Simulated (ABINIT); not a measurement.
# Phonons of AlN

AlN (space group Fm3̄m, No. 225), a = 4.004 Å. The plot shows phonons computed with LDA in ABINIT from force constants that density-functional perturbation theory gave on 4 × 4 × 4 wavevectors (a plane-wave cutoff of 980 eV and 8 × 8 × 8 k-points), at the computed lattice constants. The density of states is smoothed a little.

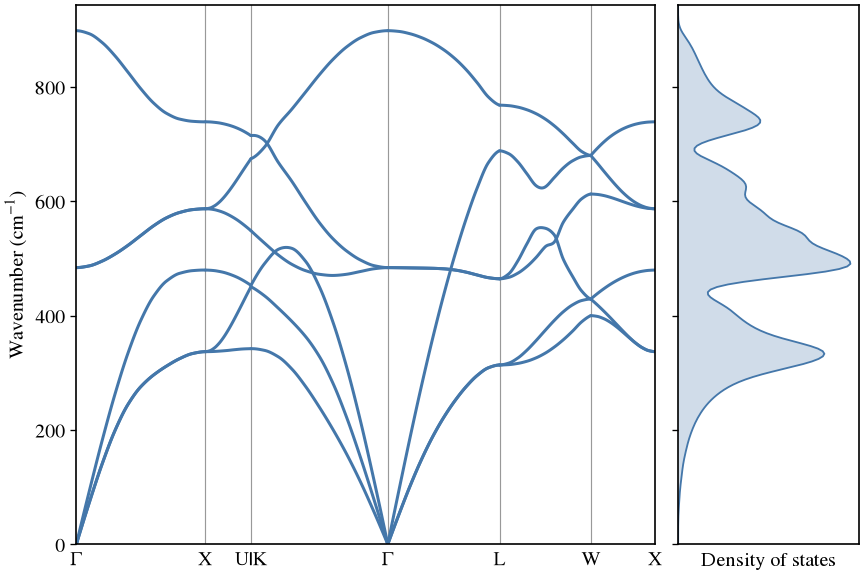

Six branches are drawn, three for each of the two atoms of the primitive cell. On the lines shown the spectrum ends at 898 cm⁻¹, at Γ. Half of the modes lie below 502 cm⁻¹. Along Γ–X, for example, the two lowest branches coincide: they are the transverse acoustic pair, which reaches 337 cm⁻¹ at X. The slopes of the acoustic branches next to Γ give speeds of sound towards X of 8.7 km/s for the two transverse waves and 11.1 km/s for the longitudinal one.

| point | frequencies (cm⁻¹) |
| --- | --- |
| Γ | 0.0 (3×), 484 (2×), 898 |
| X | 337 (2×), 480, 587 (2×), 739 |
| U, K | 342, 451, 453, 548, 674, 715 |
| L | 314 (2×), 464 (2×), 688, 768 |
| W | 400, 429 (2×), 613, 680 (2×) |

This is not the usual form of AlN, which has the space group P6₃mc.

Measured cost of this study's runs, whether or not they are used above (ABINIT, LDA, AlN, 2 atoms, k-mesh 8×8×8, cutoff 36 Ha), on shared hosts:

| run | q-mesh | hardware | wall time |
| --- | --- | --- | --- |
| single point | – | 2 MPI ranks of Arm Neoverse N1 | 6.5 s |
| phonons by linear response | 4×4×4 | 2 MPI ranks of Arm Neoverse N1 | 26 min |
| phonon dispersion | 4×4×4 | 1 thread of Arm Neoverse N1 | 0.9 s |

Each time is that of one step. Some steps read the files of earlier runs, which need not all be listed here.
